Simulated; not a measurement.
# Li₂O: zone-centre modes as displacements

Li₂O (space group Fm3̄m, No. 225); a = 4.626 Å. The arrows show how the atoms move in two of the vibrations at the zone centre; half a period later all arrows turn round. Modes computed with PBE by linear response (a plane-wave cutoff of 420 eV and 8 × 8 × 8 k-points), at the computed lattice constants.

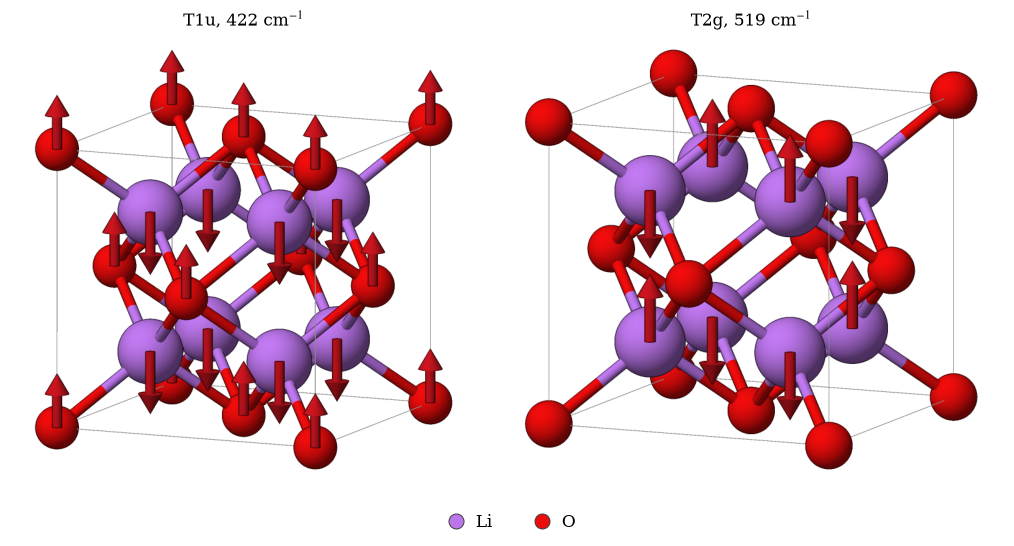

The T1u mode at 422 cm⁻¹ is threefold, so the motion can also point elsewhere; in it Li has 54 % of the kinetic energy. It absorbs infrared light. The T2g mode at 519 cm⁻¹ is threefold, so the motion can also point elsewhere; in it only Li atoms move. It absorbs no infrared light. For polar vibrations these are the transverse frequencies; the longitudinal partner, which the crystal's own electric field lifts, lies higher.

The run (DFPT phonons, PBE, Li2O, 3 atoms, k-mesh 8×8×8, cutoff 420 eV) took 4.8 s on 2 threads of Intel Xeon 6975P-C (Granite Rapids), shared host.
